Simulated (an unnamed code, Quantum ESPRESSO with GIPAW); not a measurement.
# How far relaxation moves the shieldings of BaO2, part 2 of 2

Aim: relax the atoms of BaO2 and see how far that moves its NMR shieldings.

DFT, PBEsol, plane-wave PAW (pslibrary 1.0.0 recipes), relaxation.

So far. Step 2 (A first single point): Forces of up to 0.63 eV/Å remain, so this geometry is not at rest at this level. At -5.2 GPa the cell is away from the equilibrium volume of this level: left free, it would shrink.

### Step 3. Relaxing the atoms

The free atoms are relaxed at fixed cell.

File relax.in:

```
&control
  calculation = 'relax'
  prefix = 'x'
  outdir = './tmp/'
  pseudo_dir = './'
  nstep = 50
  forc_conv_thr = 6.0d-04
  etot_conv_thr = 1.0d-05
/
&system
  ibrav = 0
  nat = 3
  ntyp = 2
  ecutwfc = 50
  ecutrho = 330
  nbnd = 11
/
&electrons
  conv_thr = 1.0d-08
  mixing_beta = 0.7
  electron_maxstep = 100
/
&ions
/
ATOMIC_SPECIES
  Ba 137.327 Ba.pbesol-spn-kjpaw_psl.1.0.0-gipaw.UPF
  O 15.999 O.pbesol-n-kjpaw_psl.1.0.0-gipaw.UPF
CELL_PARAMETERS angstrom
  1.93770000 -3.96046900 0.00000000
  1.93770000 3.96046900 0.00000000
  0.00000000 0.00000000 3.66374000
ATOMIC_POSITIONS crystal
  Ba 0.00000000 0.00000000 0.00000000
  O 0.59614700 0.40385300 0.50000000
  O 0.40385300 0.59614700 0.50000000
K_POINTS automatic
  4 4 4 0 0 0
```

Started as:

```bash
mpirun -np 2 pw.x -nk 2 -in relax.in > relax.out
```

The program printed:

```text
In Ba.pbesol-spn-kjpaw_psl.1.0.0-gipaw.UPF the largest augmentation function (projectors 4 and 5, L = 2) is 20.3 times
     as large as its charge; the limit is 4.5
     Functions over the limit replaced by smooth ones with the moment of the charge, as mend_augmentation asks: 4
     This moves results (see INPUT_PW). Waves and levels in the save fit builds from 8.0dev_s219 on
     using ibrav=0 with symmetry is DISCOURAGED, use correct ibrav instead

     bravais-lattice index     =            0
     lattice parameter (alat)  =       8.3320  a.u.
     unit-cell volume          =     379.4761 (a.u.)^3
     number of atoms/cell      =            3
     number of atomic types    =            2
     number of electrons       =        22.00
     number of Kohn-Sham states=           11
     kinetic-energy cutoff     =      50.0000  Ry
     charge density cutoff     =     330.0000  Ry
     scf convergence threshold =      1.0E-08
     mixing beta               =       0.7000
     number of iterations used =            8  plain     mixing
     energy convergence thresh.=      1.0E-05
     force convergence thresh. =      6.0E-04
     Exchange-correlation= SLA-PW-PSX-PSC
                           (   1   4  10   8   0   0   0)
     nstep                     =           50

     celldm(1)=   8.331956  celldm(2)=   0.000000  celldm(3)=   0.000000
     celldm(4)=   0.000000  celldm(5)=   0.000000  celldm(6)=   0.000000

     crystal axes: (cart. coord. in units of alat)
               a(1) = (   0.439479  -0.898253   0.000000 )
               a(2) = (   0.439479   0.898253   0.000000 )
               a(3) = (   0.000000   0.000000   0.830953 )

     reciprocal axes: (cart. coord. in units 2 pi/alat)
               b(1) = (  1.137710 -0.556636  0.000000 )
               b(2) = (  1.137710  0.556636 -0.000000 )
               b(3) = ( -0.000000  0.000000  1.203437 )

     PseudoPot. # 1 for Ba read from file:
     ./Ba.pbesol-spn-kjpaw_psl.1.0.0-gipaw.UPF

     PseudoPot. # 2 for O  read from file:
     ./O.pbesol-n-kjpaw_psl.1.0.0-gipaw.UPF

     atomic species   valence    mass     pseudopotential
     Ba               10.00   137.32700     Ba( 1.00)
     O                 6.00    15.99900     O ( 1.00)

      8 Sym. Ops., with inversion, found

   Cartesian axes

     site n.     atom                  positions (alat units)
         1        Ba     tau(   1) = (   0.0000000   0.0000000   0.0000000  )
         2        O      tau(   2) = (   0.4394793  -0.1727286   0.4154766  )
         3        O      tau(   3) = (   0.4394793   0.1727286   0.4154766  )

     number of k points=    21
                       cart. coord. in units 2pi/alat
        k(    1) = (   0.0000000   0.0000000   0.0000000), wk =   0.0312500
        k(    2) = (   0.0000000   0.0000000   0.3008593), wk =   0.0625000
        k(    3) = (   0.0000000   0.0000000  -0.6017186), wk =   0.0312500
        k(    4) = (   0.2844275   0.1391591   0.0000000), wk =   0.1250000
        k(    5) = (   0.2844275   0.1391591   0.3008593), wk =   0.2500000
        k(    6) = (   0.2844275   0.1391591  -0.6017186), wk =   0.1250000
        k(    7) = (  -0.5688550  -0.2783181   0.0000000), wk =   0.0625000
        k(    8) = (  -0.5688550  -0.2783181   0.3008593), wk =   0.1250000
        k(    9) = (  -0.5688550  -0.2783181  -0.6017186), wk =   0.0625000
        k(   10) = (   0.5688550   0.0000000   0.0000000), wk =   0.0625000
[...]
k(   17) = (   0.0000000  -0.2783181   0.3008593), wk =   0.1250000
        k(   18) = (   0.0000000  -0.2783181  -0.6017186), wk =   0.0625000
        k(   19) = (  -1.1377099   0.0000000   0.0000000), wk =   0.0312500
        k(   20) = (  -1.1377099   0.0000000   0.3008593), wk =   0.0625000
        k(   21) = (  -1.1377099   0.0000000  -0.6017186), wk =   0.0312500

     Dense  grid:    38379 G-vectors     FFT dimensions: (  50,  50,  45)

     Smooth grid:    18195 G-vectors     FFT dimensions: (  40,  40,  32)

     Check: negative core charge=   -0.000003

     Initial potential from superposition of free atoms

     starting charge      21.9843, renormalised to      22.0000
     Starting wfcs are   13 randomized atomic wfcs

     Self-consistent Calculation

     iteration #  1     ecut=    50.00 Ry     beta= 0.70
     Davidson diagonalization with overlap
     ethr =  1.00E-02,  avg # of iterations =  1.4

     total energy              =    -511.64005561 Ry
     estimated scf accuracy    <       0.70994199 Ry

     iteration #  2     ecut=    50.00 Ry     beta= 0.70
     Davidson diagonalization with overlap
     ethr =  3.23E-03,  avg # of iterations =  6.4

     total energy              =    -511.96017818 Ry
     estimated scf accuracy    <       1.22117184 Ry

     iteration #  3     ecut=    50.00 Ry     beta= 0.70
     Davidson diagonalization with overlap
     ethr =  3.23E-03,  avg # of iterations =  3.4

     total energy              =    -511.94682741 Ry
     estimated scf accuracy    <       0.20367824 Ry

     iteration #  4     ecut=    50.00 Ry     beta= 0.70
     Davidson diagonalization with overlap
     ethr =  9.26E-04,  avg # of iterations =  6.2

     total energy              =    -512.12673887 Ry
     estimated scf accuracy    <       0.26326235 Ry

[...]
one-center paw contrib.   =    -386.96750927 Ry

     convergence has been achieved in  11 iterations

     Forces acting on atoms (cartesian axes, Ry/au):

     atom    1 type  1   force =     0.00000000    0.00000000    0.00000000
     atom    2 type  2   force =    -0.00000000    0.00315598   -0.00000000
     atom    3 type  2   force =     0.00000000   -0.00315598   -0.00000000

     Total force =     0.004463     Total SCF correction =     0.000182
     Energy error            =      3.0E-04 Ry
     Gradient error          =      3.2E-03 Ry/Bohr

     number of scf cycles    =   2
     number of bfgs steps    =   1

     energy             old  =    -512.1554489846 Ry
     energy             new  =    -512.1557509619 Ry

     CASE: energy            _new < energy            _old

     new trust radius        =       0.0039422511 bohr
     new conv_thr            =       0.0000000005 Ry

ATOMIC_POSITIONS (crystal)
Ba               0.0000000000        0.0000000000        0.0000000000
O                0.5948264950        0.4051735050        0.5000000000
O                0.4051735050        0.5948264950        0.5000000000

     XML data file
     NEW-OLD atomic charge density approx. for the potential

     Check: negative core charge=   -0.000003

     Self-consistent Calculation

[...]
Threshold (ethr) on eigenvalues was too large:
     Diagonalizing with lowered threshold

[...]
End of self-consistent calculation
     [one-electron energies left out]

!    total energy              =    -512.15576245 Ry
     total all-electron energy =    -16565.029719 Ry
[...]
The total energy is the sum of the following terms:
     one-electron contribution =     -31.84741882 Ry
     hartree contribution      =      29.40256649 Ry
     xc contribution           =     -34.81445964 Ry
     ewald contribution        =     -87.92902467 Ry
     one-center paw contrib.   =    -386.96742581 Ry

     convergence has been achieved in  10 iterations

     Forces acting on atoms (cartesian axes, Ry/au):

     atom    1 type  1   force =     0.00000000    0.00000000    0.00000000
     atom    2 type  2   force =     0.00000000   -0.00022277    0.00000000
     atom    3 type  2   force =    -0.00000000    0.00022277    0.00000000

     Total force =     0.000315     Total SCF correction =     0.000015
     Energy error            =      1.1E-05 Ry
     Gradient error          =      2.2E-04 Ry/Bohr

     number of scf cycles    =   3
     number of bfgs steps    =   2

     energy             old  =    -512.1557509619 Ry
     energy             new  =    -512.1557624460 Ry

     CASE: energy            _new < energy            _old

     new trust radius        =       0.0002599266 bohr
     new conv_thr            =            1.0E-10 Ry

ATOMIC_POSITIONS (crystal)
Ba               0.0000000000        0.0000000000        0.0000000000
O                0.5948438600        0.4051561400        0.5000000000
O                0.4051561400        0.5948438600        0.5000000000

     XML data file
     NEW-OLD atomic charge density approx. for the potential

     Check: negative core charge=   -0.000003

     Self-consistent Calculation

[...]
Threshold (ethr) on eigenvalues was too large:
     Diagonalizing with lowered threshold

[...]
total energy              =    -512.15576249 Ry
[...]
iteration #  2     ecut=    50.00 Ry     beta= 0.70
     Davidson diagonalization with overlap
     ethr =  2.17E-10,  avg # of iterations =  5.7

     total energy              =    -512.15576249 Ry
     estimated scf accuracy    <       0.00000003 Ry

     iteration #  3     ecut=    50.00 Ry     beta= 0.70
     Davidson diagonalization with overlap
     ethr =  1.56E-10,  avg # of iterations =  2.6

     total energy              =    -512.15576249 Ry
     estimated scf accuracy    <          4.8E-09 Ry

     iteration #  4     ecut=    50.00 Ry     beta= 0.70
     Davidson diagonalization with overlap
     ethr =  2.20E-11,  avg # of iterations =  7.1

     total energy              =    -512.15576250 Ry
     estimated scf accuracy    <       0.00000002 Ry

     iteration #  5     ecut=    50.00 Ry     beta= 0.70
     Davidson diagonalization with overlap
     ethr =  2.20E-11,  avg # of iterations =  5.4

     total energy              =    -512.15576250 Ry
     estimated scf accuracy    <          2.3E-09 Ry

     iteration #  6     ecut=    50.00 Ry     beta= 0.70
     Davidson diagonalization with overlap
     ethr =  1.06E-11,  avg # of iterations =  4.5

     End of self-consistent calculation
     [one-electron energies left out]

!    total energy              =    -512.15576250 Ry
     total all-electron energy =    -16565.029720 Ry
     estimated scf accuracy    <          9.7E-12 Ry

     The total energy is the sum of the following terms:
     one-electron contribution =     -31.83914162 Ry
     hartree contribution      =      29.39839924 Ry
     xc contribution           =     -34.81420547 Ry
     ewald contribution        =     -87.93338391 Ry
     one-center paw contrib.   =    -386.96743075 Ry

     convergence has been achieved in   6 iterations

     Forces acting on atoms (cartesian axes, Ry/au):

     atom    1 type  1   force =     0.00000000    0.00000000    0.00000000
     atom    2 type  2   force =     0.00000000   -0.00000188    0.00000000
     atom    3 type  2   force =     0.00000000    0.00000188    0.00000000

     Total force =     0.000003     Total SCF correction =     0.000001
     SCF correction compared to forces is large: reduce conv_thr to get better values
     Energy error            =      5.6E-08 Ry
     Gradient error          =      1.9E-06 Ry/Bohr

     bfgs converged in   4 scf cycles and   3 bfgs steps
     (criteria: energy <  1.0E-05 Ry, force <  6.0E-04 Ry/Bohr)

     End of BFGS Geometry Optimization

     Final energy             =    -512.1557625018 Ry

     File ./tmp/x.bfgs deleted, as requested
Begin final coordinates

ATOMIC_POSITIONS (crystal)
Ba               0.0000000000        0.0000000000        0.0000000000
O                0.5948438600        0.4051561400        0.5000000000
O                0.4051561400        0.5948438600        0.5000000000
End final coordinates

     XML data file, charge density, pseudopotentials, collected wavefunctions

   JOB DONE.
```

The steps of the relaxation:

```csv
step,energy less that of the first step (eV),largest force (eV/Å)
1,0.0000,0.4068
2,-0.0041,0.0811
3,-0.0043,0.0057
4,-0.0043,0.0000
```

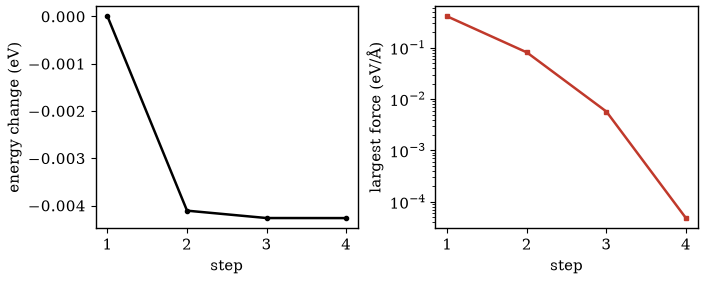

Energy and largest force along the relaxation.

The atoms that moved most (Å):

```csv
atom,dx,dy,dz,length
O2,0.000,0.010,0.000,0.010
O3,0.000,-0.010,0.000,0.010
```

The relaxed structure:

```
Ba O
1.0
     1.93770   -3.96047    0.00000
     1.93770    3.96047    0.00000
     0.00000    0.00000    3.66374
Ba O
1 2
Cartesian
  0.0000 0.0000 0.0000
  1.9377 -0.7513 1.8319
  1.9377 0.7513 1.8319
```

The relaxation ends 1.4 meV an atom lower, with a largest force of 4.8e-5 eV/Å.

### Step 4. Shieldings on the relaxed structure

The current that a uniform magnetic field induces gives the shielding at each nucleus.

pw.x and gipaw.x (a patched development version of Quantum ESPRESSO), PBEsol, 55 Ry, mesh 5×5×5.

File nmr.in:

```
&inputgipaw
  job = 'nmr'
  prefix = 'x'
  tmp_dir = './tmp/'
  restart_mode = 'from_scratch'
  verbosity = 'low'
  q_gipaw = 0.01
  spline_ps = .true.
  conv_threshold = 1.0d-14
  use_nmr_macroscopic_shape = .false.
  pawproj(1) = .true.
  pawproj(2) = .true.
/
```

Started as:

```bash
mpirun -np 2 gipaw.x -in nmr.in > nmr.out
```

The program printed:

```text
[banner, memory and clock lines left out]
[a note of our patched build left out]

     Parallelizing q-star over 1 images

     IMPORTANT: XC functional enforced from input :
     Exchange-correlation= PBESOL
                           (   1   4  10   8   0   0   0)
     Any further DFT definition will be discarded
     Please, verify this is what you really want

     In Ba.pbesol-spn-kjpaw_psl.1.0.0-gipaw.UPF the largest augmentation function (projectors 4 and 5, L = 2) is 20.3 times
     as large as its charge; the limit is 4.5
     Functions over the limit replaced by smooth ones with the moment of the charge, as in the saved run: 4

     Check: negative core charge=   -0.000003
[...]
projs nearly linearly dependent: l=0  n1,n2= 1, 2  s=  0.99040722
[...]
alpha_pv=     53.0874 eV

     spline_ps is .false., expect some extrapolation errors

     q-space interpolation up to    66.00 Rydberg

     GIPAW job: nmr
     NMR macroscopic correction: no
[...]
Computing the magnetic susceptibility     isolve=0    ethr=  0.1000E-13
[...]
Atom  2  O   pos: (  0.439479 -0.170388  0.415477)  para_oo sigma:           1.10
[...]
Atom  3  O   pos: (  0.439479  0.170388  0.415477)  para_oo sigma:           1.10
[...]
Paramagnetic US L_R Q_R contribution in ppm:

     Atom  1  Ba  pos: (  0.000000  0.000000  0.000000)  para_lq sigma:        2453.90
[...]
Atom  2  O   pos: (  0.439479 -0.170388  0.415477)  para_lq sigma:        -232.09
[...]
Atom  3  O   pos: (  0.439479  0.170388  0.415477)  para_lq sigma:        -232.09
[...]
Total NMR chemical shifts in ppm: ---------------------------------------
     (adopting the Simpson convention for anisotropy and asymmetry)-----------

     Atom  1  Ba  pos: (  0.000000  0.000000  0.000000)  Total sigma:        5182.84
[...]
Ba      1    anisotropy:   -911.35    eta:    0.0611
[...]
Atom  2  O   pos: (  0.439479 -0.170388  0.415477)  Total sigma:         -87.67
[...]
O       2    anisotropy:    154.64    eta:    0.2380
[...]
Atom  3  O   pos: (  0.439479  0.170388  0.415477)  Total sigma:         -87.67
[...]
```

Before and after:

```csv
site,atom no.,mean bond before (Å),after (Å),σ_iso before (ppm),after (ppm)
Ba,1,2.773,2.770,5174.4,5182.8
O,2,2.523,2.517,-110.5,-87.7
```

### Step 5. Results

```json
{"σ_iso of Ba": "5183 ppm", "σ_iso of O": "-87.7 ppm"}
```

What this shows: The largest change of shielding is +22.9 ppm, on O. The largest move of an atom is 0.010 Å in the cell's frame. Spin-orbit coupling is missing, which matters for Ba; it can also move field gradients at such atoms, by some per cent and up to a factor of two. The scalar-relativistic files are used with non-relativistic response operators, which weighs most on the heavy atoms' own shieldings. In PBE checks against another PAW code, field gradients made this way came out 2 to 6 % larger on O (three silicas and corundum) and 10 % smaller on Al (corundum alone). This build of gipaw.x prints that it is not audited and that its numbers are no references by themselves. The session's other runs are not shown; 0 of its 19 runs failed.

[Banner, clock, file and message-heading lines were taken out of the pw.x and gipaw.x logs.]

[Logs are printed without paths, hosts, clocks, repeated set-up lines and the standing remarks that a program may print on its own settings, such as how far it seeks lower states.]

[Hosts, paths, dates, database ids (printed as entryN), source tags and the programs' standing remarks are cut or masked in the printed files.]

[This study's Quantum ESPRESSO runs used a patched development version (8.0dev).]
